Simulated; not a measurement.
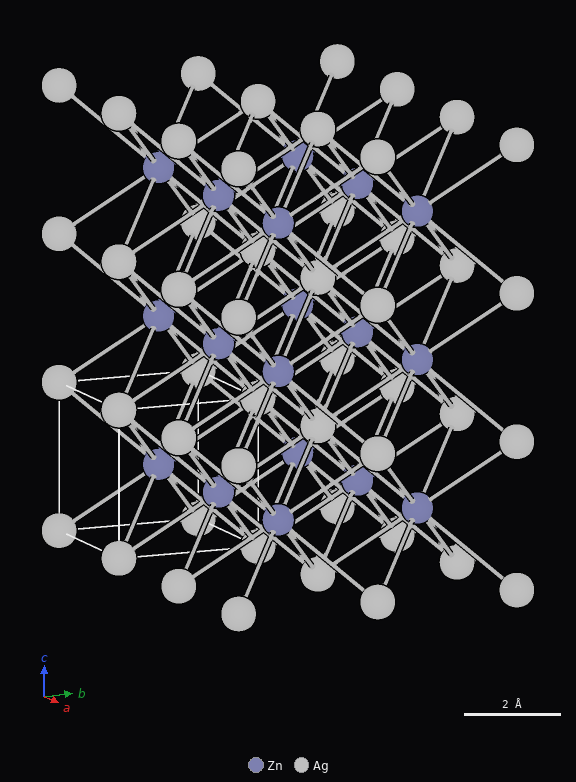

Fig. 1: The structure (ball-and-stick view of the cell of the calculation, repeated 3 × 2 × 3, seen slightly off an axis). An atom can appear more than once, as a periodic image. Near neighbours in the periodic cell (some may lie outside the picture): Zn has 8 Ag at 2.73 Å; Ag has 8 Zn at 2.73 Å.

Run report: ZnAg, single-point calculation

- system: ZnAg (Pm-3m, 2 atoms in the cell)
- method: DFT, PBE, paw_fr, spin-orbit coupling

The structure derives from an entry of the Crystallography Open Database.

The input
```yaml
crystal:
  lattice:
    - [3.156, 0.0, 0.0]
    - [0.0, 3.156, 0.0]
    - [0.0, 0.0, 3.156]
  atoms:
    - { symbol: Zn, position: [0.5, 0.5, 0.5] }
    - { symbol: Ag, position: [0.0, 0.0, 0.0] }
kpoints:
  mp_grid: { grid: [12, 12, 12] }
  band_path:
    path:
      - [0.0, 0.0, 0.0]
      - [0.0, 0.5, 0.0]
      - [0.5, 0.5, 0.0]
      - [0.0, 0.0, 0.0]
      - [0.5, 0.5, 0.5]
      - [0.0, 0.5, 0.0]
      - [0.5, 0.5, 0.5]
      - [0.5, 0.5, 0.0]
    npoints: 5
scf:
  occupations: { method: fermi_dirac, width: 0.03 }
  initial_density: { chi_scale: 0.0 }
hamiltonian:
  xc: pbe
  pseudopotentials: { kind: paw_fr }
output:
  forces: true
  stress: true
  eigenvalues: true
  efg: { contact_densities: true }
  write_density: true
  write_potential: true
  elf: true
  volumetric_format: npy
magnetization:
  noncollinear: true
  spin_orbit: true
```

Launch command:
```bash
dft run input.yaml --threads 1 --pin off --max-ram 2048MiB --backend cpu --events-out ev --progress --plain --runs-dir out
```

The program's output
```
Engine: dft, x86_64-unknown-linux-gnu
Pseudopotentials: kind: paw_fr
Pseudopotential: Zn, paw_fr, valence charge 12, recommended cutoff 420 eV (normal), Zn.paw#standard-fr
Pseudopotential: Ag, paw_fr, valence charge 19, recommended cutoff 420 eV (normal), Ag.paw#standard-fr
Functional definition: PBE
  parameter kappa = 0.804
  parameter beta = 0.06672455060314922
  exchange = pbe_x(kappa = kappa, mu = beta*pi^2/3)
  correlation = pbe_c(beta = beta)
non-collinear run that drives no moment, with spin-orbit: no starting moment large enough to seed its density (crystal.atoms[].spin), no starting occupations that ask for one, no magnetisation constraint and no magnetic field, so the semilocal B_xc is pinned to zero
Crystal: 2 atoms, lattice volume = 31.435 Å³
Basis set: ecut = 420 eV, 619 PW (Γ), exchange–correlation on 48×48×48 points (8 copies of the dense FFT grid, shifted against one another)
Bands: 40, of which v1, the nominal top of the filled ones, is band 31 counted from 1 (30 counted from 0)
Symmetry: 48 space group operations + 48 with time reversal
Magnetic group: BNS 221.93 (UNI 1595), of the structure as read, at distance tolerance 3.2e-5 Å
k-points: 84 of 1728
Projection manifold: j_resolved (fully-relativistic pseudo-atomic orbitals)
Non-local potential: Zn, projectors of the file, l = 0: 2, l = 1: 4, l = 2: 6, l = 3: 2
Non-local potential: Ag, projectors of the file, l = 0: 3, l = 1: 4, l = 2: 4, l = 3: 2
PAW form: soft (Blöchl's): semilocal exchange-correlation on the pseudo side does not see the compensation charge
PAW one-centre angular grid: Zn, 590 points (default); XC on 64 Gauss nodes
PAW one-centre angular grid: Ag, 590 points (default); XC on 96 Gauss nodes
Initial density: superposition of atomic densities (chi_scale 0, normalization cell)
Initial wavefunctions: pseudopotential atomic-orbital guess
Functional: x = pbe(κ = 0.804, μ = 0.2195149727645171), c = pbe(β = 0.06672455060314922)
SCF iter   1: F=—  HF=-10912.530178 eV  |F-HF|=—  |Δ(HF+E_count)|=         —  Δρ=6.97e-2  dr2=1.65e0  dr2_m=0.00e0 (ungated)  ethr=3.10e-3  |M|=0.00e0 ∫|m|=0.00e0 μB  |m|>n=0.0e0 m-floor=0.0e0 τ_xc=0.0e0  β_m=0.30  ⟨swp⟩=9.3  Hψ=9043  notcnv=0
preconditioner: auto → none  [metal: Δε(μ)=0.022 eV  Ē_g=12.167 eV  σ=0.030 eV  W_gap=0.18  n_scr=6 (ndim 8)  ℏωp=31.8 eV  f_vac=0.000  D(μ)=0.50/eV (n_scr^D=0)  sad-step TF]
SCF iter   2: F=—  HF=-10912.239318 eV  |F-HF|=—  |Δ(HF+E_count)|=   2.91e-1  Δρ=3.95e-2  dr2=5.54e-1  dr2_m=0.00e0 (ungated)  ethr=3.10e-3  |M|=0.00e0 ∫|m|=0.00e0 μB  |m|>n=0.0e0 m-floor=0.0e0 τ_xc=0.0e0  β_m=0.48  ⟨swp⟩=2.7  Hψ=2740  notcnv=0  defer=308
SCF iter   3: F=—  HF=-10912.097144 eV  |F-HF|=—  |Δ(HF+E_count)|=   1.42e-1  Δρ=1.06e-2  dr2=2.29e-2  dr2_m=0.00e0 (ungated)  ethr=1.79e-3  |M|=0.00e0 ∫|m|=0.00e0 μB  |m|>n=0.0e0 m-floor=0.0e0 τ_xc=0.0e0  β_m=0.61  ⟨swp⟩=2.0  Hψ=2249  notcnv=0  defer=312
SCF iter   4: F=—  HF=-10912.099058 eV  |F-HF|=—  |Δ(HF+E_count)|=   1.91e-3  Δρ=7.89e-3  dr2=1.21e-2  dr2_m=0.00e0 (ungated)  ethr=7.38e-5  |M|=0.00e0 ∫|m|=0.00e0 μB  |m|>n=0.0e0 m-floor=0.0e0 τ_xc=0.0e0  β_m=0.50  ⟨swp⟩=2.0  Hψ=3369  notcnv=0  defer=314
SCF iter   5: F=—  HF=-10912.095359 eV  |F-HF|=—  |Δ(HF+E_count)|=   3.70e-3  Δρ=1.38e-3  dr2=3.58e-4  dr2_m=0.00e0 (ungated)  ethr=3.89e-5  |M|=0.00e0 ∫|m|=0.00e0 μB  |m|>n=0.0e0 m-floor=0.0e0 τ_xc=0.0e0  β_m=0.63  ⟨swp⟩=2.0  Hψ=2711  notcnv=0  defer=314
SCF iter   6: F=—  HF=-10912.095601 eV  |F-HF|=—  |Δ(HF+E_count)|=   2.42e-4  Δρ=4.90e-4  dr2=3.78e-5  dr2_m=0.00e0 (ungated)  ethr=1.16e-6  |M|=0.00e0 ∫|m|=0.00e0 μB  |m|>n=0.0e0 m-floor=0.0e0 τ_xc=0.0e0  β_m=0.68  ⟨swp⟩=2.0  Hψ=3011  notcnv=0  defer=312
SCF iter   7: F=—  HF=-10912.095593 eV  |F-HF|=—  |Δ(HF+E_count)|=   7.08e-6  Δρ=5.38e-5  dr2=9.41e-7  dr2_m=0.00e0 (ungated)  ethr=1.22e-7  |M|=0.00e0 ∫|m|=0.00e0 μB  |m|>n=0.0e0 m-floor=0.0e0 τ_xc=0.0e0  β_m=0.77  ⟨swp⟩=2.0  Hψ=1987  notcnv=0  defer=312
SCF iter   8: F=-10912.095593 eV  HF=-10912.095593 eV  |F-HF|=3.29e-10  |Δ(HF+E_count)|=   1.92e-8  Δρ=2.41e-6  dr2=8.01e-10  dr2_m=0.00e0 (ungated)  ethr=3.23e-10  |M|=0.00e0 ∫|m|=0.00e0 μB  |m|>n=0.0e0 m-floor=0.0e0 τ_xc=0.0e0  ⟨swp⟩=12.5  Hψ=11546  notcnv=0
SCF 1 converged in 8 iterations: F = -10912.095593 eV  dr2 = 8.01e-10
  greatest PAW one-centre occupation: 1.000 electrons in one spin orbital (limit 2), on the Ag atom at site 1 (counted from 0), in its partial waves of l = 0
```

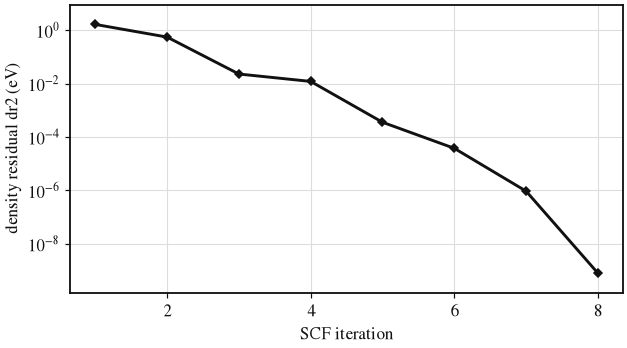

Fig. 2: Convergence of the self-consistent field: density residual dr2 against the SCF iteration. The residual falls at every step.

```
NSCF: frozen V_eff on 36 k-points
SCF converged after 8 iterations
Magnetization: |M| = 0.0000 μB,  M = (+0.0000, +0.0000, +0.0000) μB
Absolute magnetization: 0.0000 μB (∫|m|)
  site 0: m = (+0.0000, +0.0000, +0.0000) μB, |m| = 0.0000 μB  (R = 1.13 Å)
  site 1: m = (+0.0000, +0.0000, +0.0000) μB, |m| = 0.0000 μB  (R = 1.13 Å)
Free energy (F): -10912.095593 eV
Harris-Foulkes:  -10912.095593 eV  (|F-HF|=3.29e-10)
Internal energy: -10912.094430 eV  (E = F + TS)
E sigma→0 (E₀):  -10912.095012 eV
Entropy (-TS):   -0.001163 eV (-0.582 meV/atom)
Fermi energy:    15.023482 eV
--- Per-component energies (eV) ---
  E_band       = -192.760884
  E_kinetic    = 658.228186
  E_local      = -3761.055657  (includes V_loc(G=0)·N_el)
  E_nonlocal   = 689.506196
  E_hartree    = 1656.100146
  E_xc         = -322.906636
  E_vxc        = -288.025862  (∫ρ·V_xc dr)
  E_paw        = -5728.984661  (= ΣΔE_a)
  E_vpaw       = -803.614540  (= ΣTr[D̂ρ^β])
  E_aug_tail   = -0.000063  (compensation charges beyond the density's cutoff)
  E_ewald      = -4102.981941
  E_smearing   = -0.001163  (= −TS)
  E_closure    = -0.000000  (closes the sum)
  Σ components = -10912.095593   (vs F -10912.095593, Δ=0.00e0)
--- Forces (eV/Å), atoms counted from 1 ---
  atom   1  Zn    -0.00000000    -0.00000000     0.00000000
  atom   2  Ag    -0.00000000     0.00000000     0.00000000
  max |Σ_I F_I| component: 1.18e-28 eV/Å
--- Stress (GPa, compression-positive) ---
        2.582559       0.000000       0.000000
       -0.000000       2.582559       0.000000
        0.000000       0.000000       2.582559
  P = ⅓ Tr σ = 2.5826 GPa (25.826 kbar)
--- PAW observables at the nuclei: V_zz in 10²¹ V/m², potentials from the cell's mean, atoms counted from 1 ---
  atom   1  Zn V_zz =    -0.000000   η = 0.0000   by run symmetry: forbidden
            electrostatic potential = -3950.251881 V   contact ρ = 166715.134265 e/Å³
  atom   2  Ag V_zz =    +0.000000   η = 0.0000   by run symmetry: forbidden
            electrostatic potential = -7485.386000 V   contact ρ = 950561.120327 e/Å³
--- Band table (eV; the first three rows and the last of 84) ---
  k-point 0: bands = ["-77.5874", "-77.5874", "-44.5893", "-44.5893", "-39.4814", "-39.4814", "-39.4814", "-39.4814", "5.5901", "5.5901", "7.1083", "7.1083", "7.1083", "7.1083", "7.6855", "7.6855", "7.6855", "7.6855", "7.8825", "7.8825", "9.5472", "9.5472", "9.5472", "9.5472", "10.6555", "10.6555", "10.6555", "10.6555", "10.9666", "10.9666", "20.0877", "20.0877", "20.5200", "20.5200", "20.5200", "20.5200", "25.3495", "25.3495", "26.0807", "26.0807"]
  k-point 1: bands = ["-77.5873", "-77.5873", "-44.5898", "-44.5898", "-39.4829", "-39.4829", "-39.4812", "-39.4812", "5.7048", "5.7048", "7.1281", "7.1281", "7.1368", "7.1368", "7.6864", "7.6864", "7.6928", "7.6928", "7.8841", "7.8841", "9.5300", "9.5300", "9.5693", "9.5693", "10.5996", "10.5996", "10.6292", "10.6292", "10.9242", "10.9242", "19.4236", "19.4236", "20.4546", "20.4546", "20.7137", "20.7137", "25.6000", "25.6000", "26.0721", "26.0721"]
  k-point 2: bands = ["-77.5871", "-77.5871", "-44.5909", "-44.5909", "-39.4869", "-39.4869", "-39.4808", "-39.4808", "6.0414", "6.0414", "7.1831", "7.1831", "7.2145", "7.2145", "7.6911", "7.6911", "7.7126", "7.7126", "7.8904", "7.8904", "9.4809", "9.4809", "9.6281", "9.6281", "10.4561", "10.4561", "10.5383", "10.5383", "10.8331", "10.8331", "17.6855", "17.6855", "20.9844", "20.9844", "21.2722", "21.2722", "25.7425", "25.7425", "26.0470", "26.0470"]
  k-point 83: bands = ["-77.5830", "-77.5830", "-44.6080", "-44.6080", "-39.5092", "-39.5092", "-39.5092", "-39.5092", "7.3639", "7.3639", "7.3639", "7.3639", "7.5874", "7.5874", "8.0836", "8.0836", "8.0836", "8.0836", "8.7320", "8.7320", "8.7320", "8.7320", "8.9952", "8.9952", "11.1367", "11.1367", "11.1367", "11.1367", "16.7234", "16.7234", "18.8529", "18.8529", "19.2967", "19.2967", "19.2967", "19.2967", "19.7646", "19.7646", "19.7646", "19.7646"]
```

File rho_z.tsv
```
# z_ang	rho[e/angstrom^3]	m_x[e/angstrom^3]	m_y[e/angstrom^3]	m_z[e/angstrom^3]	m_norm[e/angstrom^3]
# format = dft-planar-average/11
# lattice	3.156000000	0.000000000	0.000000000
# lattice	0.000000000	3.156000000	0.000000000
# lattice	0.000000000	0.000000000	3.156000000
# sites	2
# site	30	1.578000000	1.578000000	1.578000000
# site	47	0.000000000	0.000000000	0.000000000
0.000000	1.944247e0	0.000000e0	0.000000e0	0.000000e0	0.000000e0
0.131500	1.833462e0	0.000000e0	0.000000e0	0.000000e0	0.000000e0
0.263000	1.541765e0	0.000000e0	0.000000e0	0.000000e0	0.000000e0
0.394500	1.165473e0	0.000000e0	0.000000e0	0.000000e0	0.000000e0
0.526000	8.081111e-1	0.000000e0	0.000000e0	0.000000e0	0.000000e0
0.657500	5.418782e-1	0.000000e0	0.000000e0	0.000000e0	0.000000e0
0.789000	3.939272e-1	0.000000e0	0.000000e0	0.000000e0	0.000000e0
0.920500	3.528567e-1	0.000000e0	0.000000e0	0.000000e0	0.000000e0
1.052000	4.061632e-1	0.000000e0	0.000000e0	0.000000e0	0.000000e0
1.183500	5.922585e-1	0.000000e0	0.000000e0	0.000000e0	0.000000e0
1.315000	9.668306e-1	0.000000e0	0.000000e0	0.000000e0	0.000000e0
1.446500	1.431077e0	0.000000e0	0.000000e0	0.000000e0	0.000000e0
1.578000	1.656170e0	0.000000e0	0.000000e0	0.000000e0	0.000000e0
1.709500	1.431077e0	0.000000e0	0.000000e0	0.000000e0	0.000000e0
1.841000	9.668306e-1	0.000000e0	0.000000e0	0.000000e0	0.000000e0
1.972500	5.922585e-1	0.000000e0	0.000000e0	0.000000e0	0.000000e0
2.104000	4.061632e-1	0.000000e0	0.000000e0	0.000000e0	0.000000e0
2.235500	3.528567e-1	0.000000e0	0.000000e0	0.000000e0	0.000000e0
2.367000	3.939272e-1	0.000000e0	0.000000e0	0.000000e0	0.000000e0
2.498500	5.418782e-1	0.000000e0	0.000000e0	0.000000e0	0.000000e0
2.630000	8.081111e-1	0.000000e0	0.000000e0	0.000000e0	0.000000e0
2.761500	1.165473e0	0.000000e0	0.000000e0	0.000000e0	0.000000e0
2.893000	1.541765e0	0.000000e0	0.000000e0	0.000000e0	0.000000e0
3.024500	1.833462e0	0.000000e0	0.000000e0	0.000000e0	0.000000e0
```

File v_z.tsv
```
# z_ang	v_es[eV]	v_tot[eV]	b_x[eV]	b_y[eV]	b_z[eV]
# format = dft-planar-average/11
# xc	pbe
# density_cutoff_ev	1680
# datasets	Zn=:simpson_from_first_knot:soft	Ag=:simpson_from_first_knot:soft
# lattice	3.156000000	0.000000000	0.000000000
# lattice	0.000000000	3.156000000	0.000000000
# lattice	0.000000000	0.000000000	3.156000000
# sites	2
# site	30	1.578000000	1.578000000	1.578000000
# site	47	0.000000000	0.000000000	0.000000000
0.000000	6.101495e0	-7.131220e0	0.000000e0	0.000000e0	0.000000e0
0.131500	6.302335e0	-6.822130e0	0.000000e0	0.000000e0	0.000000e0
0.263000	6.893281e0	-5.926022e0	0.000000e0	0.000000e0	0.000000e0
0.394500	7.804554e0	-4.550841e0	0.000000e0	0.000000e0	0.000000e0
0.526000	8.937544e0	-2.883955e0	0.000000e0	0.000000e0	0.000000e0
0.657500	9.913915e0	-1.392124e0	0.000000e0	0.000000e0	0.000000e0
0.789000	1.032012e1	-5.703848e-1	0.000000e0	0.000000e0	0.000000e0
0.920500	1.016413e1	-5.852438e-1	0.000000e0	0.000000e0	0.000000e0
1.052000	9.528066e0	-1.424335e0	0.000000e0	0.000000e0	0.000000e0
1.183500	8.588619e0	-2.764092e0	0.000000e0	0.000000e0	0.000000e0
1.315000	7.687871e0	-4.080851e0	0.000000e0	0.000000e0	0.000000e0
1.446500	7.062945e0	-5.004977e0	0.000000e0	0.000000e0	0.000000e0
1.578000	6.842000e0	-5.332226e0	0.000000e0	0.000000e0	0.000000e0
1.709500	7.062945e0	-5.004977e0	0.000000e0	0.000000e0	0.000000e0
1.841000	7.687871e0	-4.080851e0	0.000000e0	0.000000e0	0.000000e0
1.972500	8.588619e0	-2.764092e0	0.000000e0	0.000000e0	0.000000e0
2.104000	9.528066e0	-1.424335e0	0.000000e0	0.000000e0	0.000000e0
2.235500	1.016413e1	-5.852438e-1	0.000000e0	0.000000e0	0.000000e0
2.367000	1.032012e1	-5.703848e-1	0.000000e0	0.000000e0	0.000000e0
2.498500	9.913915e0	-1.392124e0	0.000000e0	0.000000e0	0.000000e0
2.630000	8.937544e0	-2.883955e0	0.000000e0	0.000000e0	0.000000e0
2.761500	7.804554e0	-4.550841e0	0.000000e0	0.000000e0	0.000000e0
2.893000	6.893281e0	-5.926022e0	0.000000e0	0.000000e0	0.000000e0
3.024500	6.302335e0	-6.822130e0	0.000000e0	0.000000e0	0.000000e0
```

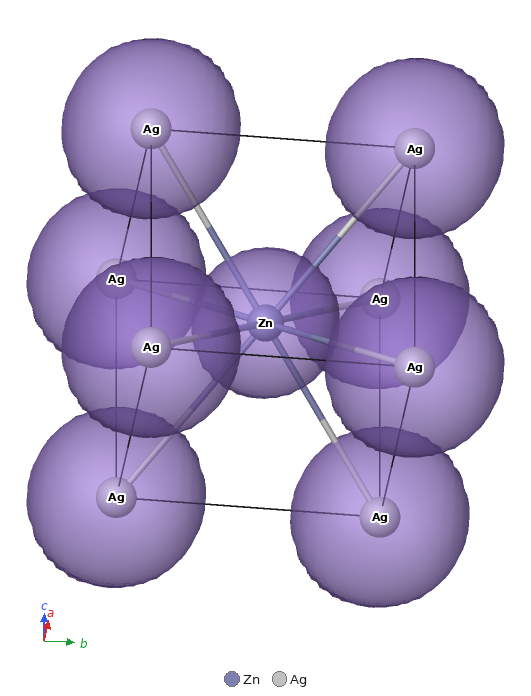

Fig. 3: Isosurface of the valence charge density (pseudo) at 0.5 e/Å³ (purple), seen at an oblique angle. Sticks mark near contacts. The outline is the cell set on symmetry axes. At this value the density breaks into separate islands; it holds about 85 % of the electrons treated as valence (semicore included). It is pinched off along the Zn–Ag (2.73 Å) contacts. On the grid the lowest density along these lines, outside the cores, is 0.23 e/Å³ (Zn–Ag, 2.73 Å). Core electrons are frozen (PAW), so the fields are smoothed inside the atomic spheres.

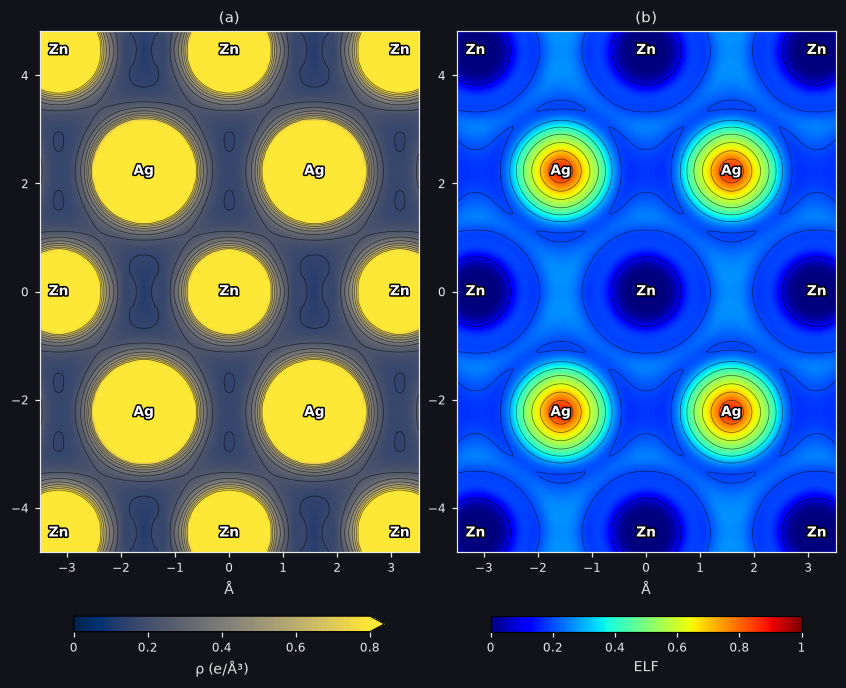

Fig. 4: (a) valence electron density; (b) ELF on the (011) plane of the conventional cell. The section cuts through Zn and Ag sites. Zn–Ag (2.73 Å): ρ is about 0.24 e/Å³ halfway; the ELF is about 0.20 at the midpoint (no localised pair between them). Away from the nuclei the density in this plane falls to 0.12 e/Å³ at its lowest. The strong features right at Ag lie inside the PAW spheres (semicore, d or f shells) and say nothing about bonding.

Results in brief

| quantity | value |
| --- | --- |
| outcome | converged |
| space group (tolerance 0.01 Å) | Pm-3m (221) |
| electrons treated | 31 |
| free energy | −10912.0956 eV |
| Fermi energy | 15.023 eV |
| net moment of the cell | 0.00 μB |
| integrated absolute moment | 0.00 μB |
| pressure | 2.58 GPa |
| largest force (length of the vector) | under 0.001 eV/Å |
| hardware | 1 thread of AMD EPYC (Zen 3), 64 GiB of memory available, shared host |
| wall time | 27 s |
| peak memory | 0.7 GiB |

Settings chosen away from the usual ones: scf.initial_density.chi_scale = 0.0.
